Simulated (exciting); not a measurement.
## HfMo: 7 runs along one coordinate

System: HfMo (2 atoms in the cell).
Method: Kohn-Sham DFT of a periodic cell, PBEsol, all-electron LAPW+lo, shipped species files, no spin polarisation (exciting sodium).

The 7 runs differ only in the geometry, by an even scaling of the cell at fixed fractional positions. The structure derives from a Materials Project entry.

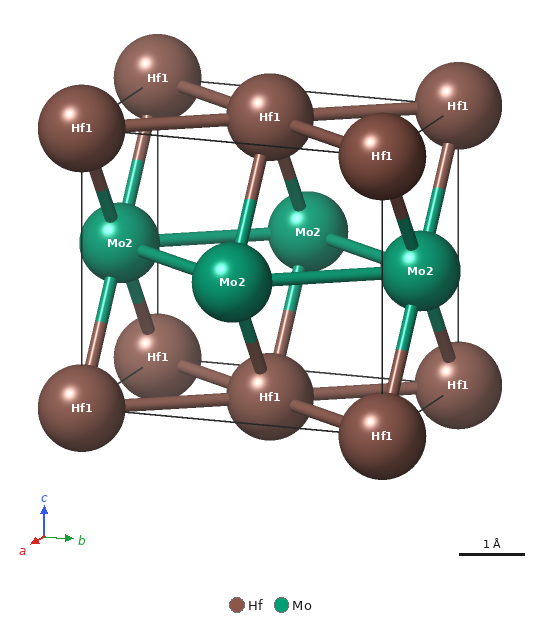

Figure 1. The structure of run 4 (ball-and-stick view of the cell 2 times as large as that of the calculation, set on its symmetry axes, seen slightly off an axis; atoms are numbered from 1 in the order of the input). An atom can appear more than once, as a periodic image.

### Input of run 4
```
<input>
  <title>HfMo</title>
  <structure speciespath="./" tshift="false">
    <crystal scale="1">
      <basevect>3.158116913516 -4.672285482175 0.000000000000</basevect>
      <basevect>3.158116913516 4.672285482175 0.000000000000</basevect>
      <basevect>0.000000000000 0.000000000000 8.403632863198</basevect>
    </crystal>
    <species speciesfile="Hf.xml" rmt="2.3">
      <atom coord="0.000000000000 0.000000000000 0.000000000000"/>
    </species>
    <species speciesfile="Mo.xml" rmt="2.3">
      <atom coord="0.500000000000 0.500000000000 0.500000000000"/>
    </species>
  </structure>
  <groundstate do="fromscratch" ngridk="10 10 6" rgkmax="9" gmaxvr="14" lmaxapw="10" lmaxmat="10" lmaxvr="8" xctype="GGA_PBE_SOL" stype="Fermi Dirac" swidth="0.00183747" nempty="18" ValenceRelativity="iora*" epsengy="1e-05" epspot="1e-05" maxscl="60" tforce="true" outputlevel="normal"/>
</input>
```

Command:
```bash
OMP_NUM_THREADS=1 exciting_smp
```

Lattice vectors (Å) and fractional positions of run 4:
```
   1.671204   -2.472467    0.000000
   1.671204    2.472467    0.000000
   0.000000    0.000000    4.447011
Hf  0.000000  0.000000  0.000000
Mo  0.500000  0.500000  0.500000
```

Run 5 has the same physical settings and fractional positions; its lattice vectors (Å) are:
```
   1.682271   -2.488841    0.000000
   1.682271    2.488841    0.000000
   0.000000    0.000000    4.476462
```

### Results, with one run withheld

```tsv
run	volume per atom (Å³)	free energy per atom, from the lowest run given (meV)
1	17.273	5.03
2	17.640	0.00
3	18.008	3.05
4	18.375	13.65
5	18.743	?
6	19.110	54.34
7	19.478	83.36
```

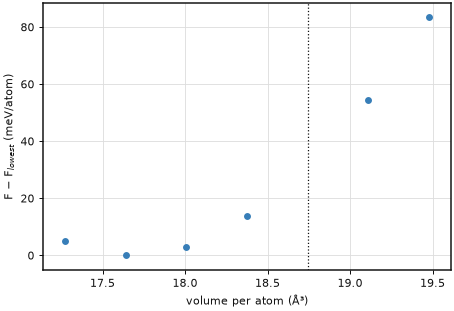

Figure 2. Free energy per atom of the runs given; the dotted line marks run 5.

Fit the runs given and predict run 5.

A cubic polynomial in V^(−2/3) (the Birch–Murnaghan form), fitted to the 6 runs given, misses them by at most 0.04 meV per atom. With x = V^(−2/3) − 0.14407 Å⁻², it reads F = 10.461 − 6421.3 x + 9.8167e+05 x² − 1.0097e+06 x³ (meV per atom). At run 5 it gives 30.95 meV per atom, and the run itself gives 30.66. The fit has its minimum at 17.678 Å³ per atom, where V d²F/dV² gives 170 GPa. Cell shape and fractional positions are held, so this is the stiffness under even scaling; the relaxed bulk modulus wasn't computed.

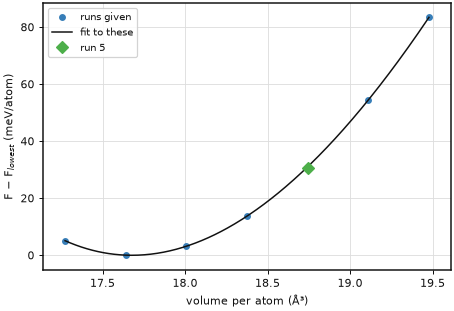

Figure 3. The fit and the withheld run.

### Some lines of the output (run 5)
```
[...]
 Absolute change in total energy   (target) :  0.122037E-03  ( 0.100000E-04)
 Total energy                               :    -19140.71449847
 Fermi energy                               :         0.42546893
 DOS at Fermi energy (states/Ha/cell)       :        59.71210967
 Absolute change in total energy   (target) :  0.355463E-04  ( 0.100000E-04)
 Total energy                               :    -19140.71450016
 Fermi energy                               :         0.42546892
 DOS at Fermi energy (states/Ha/cell)       :        59.71209523
 Absolute change in total energy   (target) :  0.169373E-05  ( 0.100000E-04)
 Total energy                               :    -19140.71450050
 DOS at Fermi energy (states/Ha/cell)       :        59.71209687
 Absolute change in total energy   (target) :  0.338037E-06  ( 0.100000E-04)
 Total energy                               :    -19140.71450062
 DOS at Fermi energy (states/Ha/cell)       :        59.71209700
```

Notes: Spin–orbit coupling is left out, which matters for Hf.

Wall times with 2 atoms in the input: PBEsol equation of state (6 runs), 3.2 to 4.1 min each; PBEsol single point, 3.8 min. They ran on one thread of Arm Neoverse V1. Each time covers all that its run computed. The hosts were shared with other jobs, which can slow a run.
